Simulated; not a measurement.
# CH4FInO2: one molecule under many settings

How do the results and run time of CH4FInO2 respond when the settings are drawn wide?

Program: an electronic-structure code, Gaussian basis. Level of theory: the settings change from run to run. These are calculated values, not measurements.

**1. The relaxed structure**

The geometry comes from an earlier relaxation with PBE0-D4 in a triple-zeta def2 set; it is a stationary point, not always the lowest conformer. In takes a core potential in def2 sets; no spin-orbit term is included.

9 atoms, charge 0, spin multiplicity 1.

Atoms are counted from 1 here; the program's logs count them from 0.

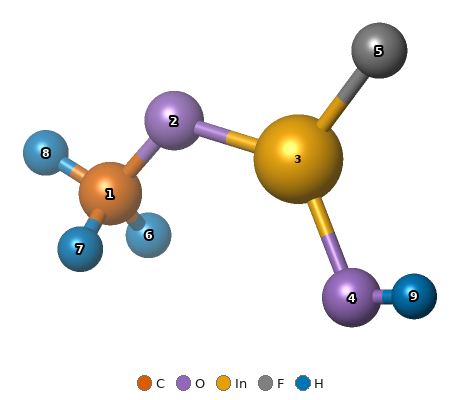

The geometry (carbon orange, oxygen purple, indium amber, fluorine grey, hydrogen blue); atoms are numbered from 1 in the order of the file.

Geometry (Å):

```xyz
9

C    -0.7132    0.1077    1.5709
O    -0.0873    0.9963    0.6706
In    0.5893    0.4019   -1.0663
O     0.5317   -1.4227   -1.8015
F     1.4169    1.7364   -2.2086
H    -1.6373   -0.3221    1.1663
H    -0.0595   -0.7181    1.8762
H    -0.9733    0.6781    2.4675
H     0.9326   -1.4575   -2.6750
```

**2. HF/ANO-RCC-VTZP**

Set apart from the defaults: atoms shaken by 0.08 Å.

in.yaml reads:

```yaml
crystal:
  periodic: [false, false, false]
  atoms:
    - {symbol: C, position_ang: [-0.549589, -0.008664, 1.775627]}
    - {symbol: O, position_ang: [-0.160064, 1.195660, 0.516094]}
    - {symbol: In, position_ang: [0.494604, 0.367086, -1.023016]}
    - {symbol: O, position_ang: [0.680199, -1.397510, -1.888307]}
    - {symbol: F, position_ang: [1.338414, 1.741507, -2.150748]}
    - {symbol: H, position_ang: [-1.685702, -0.307117, 1.191268]}
    - {symbol: H, position_ang: [0.041491, -0.609258, 2.015087]}
    - {symbol: H, position_ang: [-1.036257, 0.674750, 2.556287]}
    - {symbol: H, position_ang: [0.912217, -1.453066, -2.673699]}
basis:
  gaussian: {orbitals: ANO-RCC-VTZP}
hamiltonian: {xc: {name: HF}}
```

Command:

```console
$ dft run in.yaml --threads 4 --pin off --events-out ev --progress --plain --max-ram 10444MiB
```

What it wrote:

```text
Functional definition: HF
  name "HF"
  cite "Fock, Z. Phys. 61, 126 (1930) doi:10.1007/BF01340294"
  parent pbe
  exchange = exact_x
  correlation = 0
2329 factors; their error is unknown
mean field evaluation 1: about -167826.7076 eV, gradient 6.1e1 eV
mean field evaluation 2: about -167829.7207 eV, gradient 4.8e1 eV
mean field evaluation 4: about -167833.1134 eV, gradient 2.8e0 eV
mean field evaluation 8: about -167833.1298 eV, gradient 9.0e-2 eV
mean field -167833.78808623 eV, -6167.7779503415 hartree, gradient 3.1e-5 eV, S^2 0.000000; 0 other end points of the search recorded, 0 dependent functions left out
reference -167833.78808623 eV, -6167.7779503415 hartree; 42, 42 occupied and 202, 202 virtual orbitals, 2329 factors
Total energy: -167833.78808623 eV, -6167.7779503415 hartree
Relativity: scalar
```

Wall time 4.7 s (4 threads of Arm Neoverse V1, shared host); peak memory 0.86 GiB.

**3. PBE-QIDH/def2-TZVPP**

This run has high accuracy.

in.yaml reads:

```yaml
crystal:
  periodic: [false, false, false]
  atoms:
    - {symbol: C, position_ang: [-0.713165, 0.107745, 1.570870]}
    - {symbol: O, position_ang: [-0.087301, 0.996267, 0.670552]}
    - {symbol: In, position_ang: [0.589326, 0.401894, -1.066276]}
    - {symbol: O, position_ang: [0.531703, -1.422672, -1.801509]}
    - {symbol: F, position_ang: [1.416904, 1.736412, -2.208629]}
    - {symbol: H, position_ang: [-1.637305, -0.322123, 1.166263]}
    - {symbol: H, position_ang: [-0.059496, -0.718071, 1.876242]}
    - {symbol: H, position_ang: [-0.973302, 0.678076, 2.467482]}
    - {symbol: H, position_ang: [0.932647, -1.457528, -2.674995]}
basis:
  gaussian: {orbitals: def2-TZVPP}
hamiltonian: {xc: {name: PBE-QIDH}}
accuracy: high
output: {forces: true}
```

The command is unchanged.

What it wrote (excerpt; [...] marks lines left out):

```text
Functional definition: PBE-QIDH
  name "PBE-QIDH"
  cite "Brémond, Sancho-García, Pérez-Jiménez & Adamo, J. Chem. Phys. 141, 031101 (2014) doi:10.1063/1.4890314"
  cite "Perdew, Burke & Ernzerhof, Phys. Rev. Lett. 77, 3865 (1996) doi:10.1103/PhysRevLett.77.3865"
[...]
4190 factors; integrals over basis functions are off by at most 1.2e-7 eV
[...]
mean field -13064.68845173 eV, -480.1184450370 hartree, gradient 3.5e-8 eV, S^2 0.000000; 0 other end points of the search recorded, 0 dependent functions left out
8 core orbitals not correlated: weight in the atoms' cores, before any rotation towards them, 1.000 or more for the frozen orbitals, at most 0.000 for the correlated occupied ones
reference -13064.68845379 eV, -480.1184451129 hartree; 20, 20 occupied and 202, 202 virtual orbitals, 4190 factors
second order -36.32878343 eV of doubles, -0.00000000 eV of singles
[...]
Total energy: -13076.79804827 eV, -480.5634645018 hartree
Atom 0 at    -0.713165     0.107745     1.570870 Å, force    -0.058725    -0.034212     0.106496 eV/Å
Atom 1 at    -0.087301     0.996267     0.670552 Å, force     0.046048    -0.191823    -0.192149 eV/Å
Atom 2 at     0.589326     0.401894    -1.066276 Å, force     0.022054     0.034258    -0.028432 eV/Å
Atom 3 at     0.531703    -1.422672    -1.801509 Å, force     0.141721     0.254339    -0.183914 eV/Å
Atom 4 at     1.416904     1.736412    -2.208629 Å, force    -0.137802    -0.213576     0.194179 eV/Å
Atom 5 at    -1.637305    -0.322123     1.166263 Å, force     0.190499     0.090650     0.059912 eV/Å
Atom 6 at    -0.059496    -0.718071     1.876242 Å, force    -0.115254     0.167527    -0.078824 eV/Å
Atom 7 at    -0.973302     0.678076     2.467482 Å, force     0.051145    -0.121498    -0.182305 eV/Å
Atom 8 at     0.932647    -1.457528    -2.674995 Å, force    -0.139687     0.014334     0.305038 eV/Å
Dipole moment:    -0.146664    -0.351913     0.142325 e Å
```

Wall time 55 s (4 threads of Arm Neoverse V1, shared host); peak memory 1.6 GiB.

Largest force 0.344 eV/Å, dipole 1.95 D.

**4. PBE/x2c-TZVPPall**

Options: relativity set to none.

in.yaml: that of step 3 with these lines changed.

```diff
@@ -13,5 +13,3 @@
 basis:
-  gaussian: {orbitals: def2-TZVPP}
-hamiltonian: {xc: {name: PBE-QIDH}}
-accuracy: high
-output: {forces: true}
+  gaussian: {orbitals: x2c-TZVPPall}
+hamiltonian: {xc: {name: PBE}, pseudopotentials: {relativity: none}}
```

Launched as before.

What it wrote:

```text
Functional definition: PBE
  name "PBE"
  cite "Perdew, Burke & Ernzerhof, Phys. Rev. Lett. 77, 3865 (1996) doi:10.1103/PhysRevLett.77.3865"
  parent pbe
  parameter kappa = 0.804
  parameter beta = 0.06672455060314922
  exchange = pbe_x(kappa = kappa, mu = beta*pi^2/3)
  correlation = pbe_c(beta = beta)
1427 factors; their error is unknown
mean field evaluation 1: about -161268.6483 eV, gradient 1.1e2 eV
mean field evaluation 2: about -161140.2072 eV, gradient 2.5e2 eV
mean field evaluation 4: about -161286.3051 eV, gradient 3.7e1 eV
mean field evaluation 8: about -161288.2697 eV, gradient 5.4e-1 eV
mean field evaluation 16: about -161288.2519 eV, gradient 6.6e-4 eV
mean field -161288.25186088 eV, -5927.2339307835 hartree, gradient 2.6e-5 eV, S^2 0.000000; 0 other end points of the search recorded, 0 dependent functions left out
reference -161288.25190977 eV, -5927.2339325802 hartree; 42, 42 occupied and 198, 198 virtual orbitals, 1427 factors
WARN: the results are in doubt because the basis set is contracted for relativity, which is off
Total energy: -161288.25190977 eV, -5927.2339325802 hartree
In doubt: the basis set is contracted for relativity, which is off
```

Wall time 2.5 s (4 threads of Arm Neoverse V1, shared host); peak memory 0.32 GiB.

**5. PBE0/def2-TZVP**

Set apart from the defaults: charge -1, multiplicity 2, atoms shaken by 0.15 Å, a grid of angular degree 11, D3(BJ) dispersion, the search for lower states set to full.

in.yaml reads:

```yaml
crystal:
  periodic: [false, false, false]
  atoms:
    - {symbol: C, position_ang: [-0.470562, 0.330975, 1.697789]}
    - {symbol: O, position_ang: [-0.207300, 1.151470, 0.770779]}
    - {symbol: In, position_ang: [0.489418, 0.482928, -0.908570]}
    - {symbol: O, position_ang: [0.593683, -1.627468, -1.815136]}
    - {symbol: F, position_ang: [1.504667, 2.085246, -2.239728]}
    - {symbol: H, position_ang: [-1.741098, -0.135682, 1.158482]}
    - {symbol: H, position_ang: [0.040649, -0.995681, 2.029138]}
    - {symbol: H, position_ang: [-0.662179, 0.470519, 2.495617]}
    - {symbol: H, position_ang: [0.698950, -1.433546, -2.658977]}
basis:
  gaussian: {orbitals: def2-TZVP, final_grid: {core_spheres: 5, valence_spheres: 4, degree: 11}}
total_charge: -1
magnetization: {spin_polarized: true, initial_magnetization: 1}
hamiltonian: {xc: {name: PBE0}, dispersion: d3bj}
scf: {lower_state_search: full}
output: {forces: true}
```

Launched as before.

What it wrote (excerpt; [...] marks lines left out):

```text
Functional definition: PBE0
  name "PBE0"
  cite "Adamo & Barone, J. Chem. Phys. 110, 6158 (1999) doi:10.1063/1.478522"
  cite "Perdew, Burke & Ernzerhof, Phys. Rev. Lett. 77, 3865 (1996) doi:10.1103/PhysRevLett.77.3865"
  parent pbe
[...]
1295 factors; their error is unknown
[...]
mean field -13078.55260688 eV, -480.6279433414 hartree, gradient 3.1e-5 eV, S^2 0.754991; 3 other end points of the search recorded, 0 dependent functions left out
[...]
reference -13078.55265861 eV, -480.6279452425 hartree; 29, 28 occupied and 169, 170 virtual orbitals, 1295 factors
Total energy: -13078.68897141 eV, -480.6329546456 hartree
Atom 0 at    -0.470562     0.330975     1.697789 Å, force    -1.135199   -10.427029   -17.165357 eV/Å
Atom 1 at    -0.207300     1.151470     0.770779 Å, force     2.008666     3.477274     1.227873 eV/Å
Atom 2 at     0.489418     0.482928    -0.908570 Å, force     1.917995    -1.104417    -4.544824 eV/Å
Atom 3 at     0.593683    -1.627468    -1.815136 Å, force    -0.937942    -0.571512     6.859831 eV/Å
Atom 4 at     1.504667     2.085246    -2.239728 Å, force    -0.672299    -0.888882     0.976016 eV/Å
Atom 5 at    -1.741098    -0.135682     1.158482 Å, force     2.293904     0.084016     2.228675 eV/Å
Atom 6 at     0.040649    -0.995681     2.029138 Å, force    -0.290088     3.048549    -1.679756 eV/Å
Atom 7 at    -0.662179     0.470519     2.495617 Å, force    -4.085749     4.889180    18.427862 eV/Å
Atom 8 at     0.698950    -1.433546    -2.658977 Å, force     0.900713     1.492821    -6.330319 eV/Å
Dipole moment:    -0.201295     0.064755     0.471614 e Å
```

Wall time 9.5 s (4 threads of Arm Neoverse V1, shared host); peak memory 0.69 GiB.

Largest force 20.116 eV/Å, ⟨S²⟩ 0.755.

**6. r2SCAN0/STO-3G**

Options: D3(BJ) dispersion.

in.yaml reads:

```yaml
crystal:
  periodic: [false, false, false]
  atoms:
    - {symbol: C, position_ang: [-0.713165, 0.107745, 1.570870]}
    - {symbol: O, position_ang: [-0.087301, 0.996267, 0.670552]}
    - {symbol: In, position_ang: [0.589326, 0.401894, -1.066276]}
    - {symbol: O, position_ang: [0.531703, -1.422672, -1.801509]}
    - {symbol: F, position_ang: [1.416904, 1.736412, -2.208629]}
    - {symbol: H, position_ang: [-1.637305, -0.322123, 1.166263]}
    - {symbol: H, position_ang: [-0.059496, -0.718071, 1.876242]}
    - {symbol: H, position_ang: [-0.973302, 0.678076, 2.467482]}
    - {symbol: H, position_ang: [0.932647, -1.457528, -2.674995]}
basis:
  gaussian: {orbitals: STO-3G}
hamiltonian: {xc: {name: r2SCAN0}, dispersion: d3bj}
```

Launched as before.

What it wrote (excerpt; [...] marks lines left out):

```text
Warning: the engine holds no damping parameters fitted to this dispersion correction and functional, so the run takes those fitted to r2scan0 beside the three-body term, which d3bj leaves out (hamiltonian.dispersion, under Limitations)
Functional definition: r2SCAN0
  name "r2SCAN0"
  cite "Bursch, Neugebauer, Ehlert & Grimme, J. Chem. Phys. 156, 134105 (2022) doi:10.1063/5.0086040"
  cite "Furness, Kaplan, Ning, Perdew & Sun, J. Phys. Chem. Lett. 11, 8208 (2020) doi:10.1021/acs.jpclett.0c02405"
  cite "Furness, Kaplan, Ning, Perdew & Sun, J. Phys. Chem. Lett. 11, 9248 (2020) doi:10.1021/acs.jpclett.0c03077"
  parent r2scan
[...]
716 factors; integrals over basis functions are off by at most 6.3e-5 eV
[...]
mean field -162501.89253659 eV, -5971.8344029808 hartree, gradient 2.8e-5 eV, S^2 0.000000; 0 other end points of the search recorded, 0 dependent functions left out
reference -162501.89254143 eV, -5971.8344031588 hartree; 42, 42 occupied and 9, 9 virtual orbitals, 716 factors
Total energy: -162501.93839311 eV, -5971.8360881767 hartree
```

Wall time 1.4 s (4 threads of Arm Neoverse V1, shared host).

(Continued in part 2 of 2.)
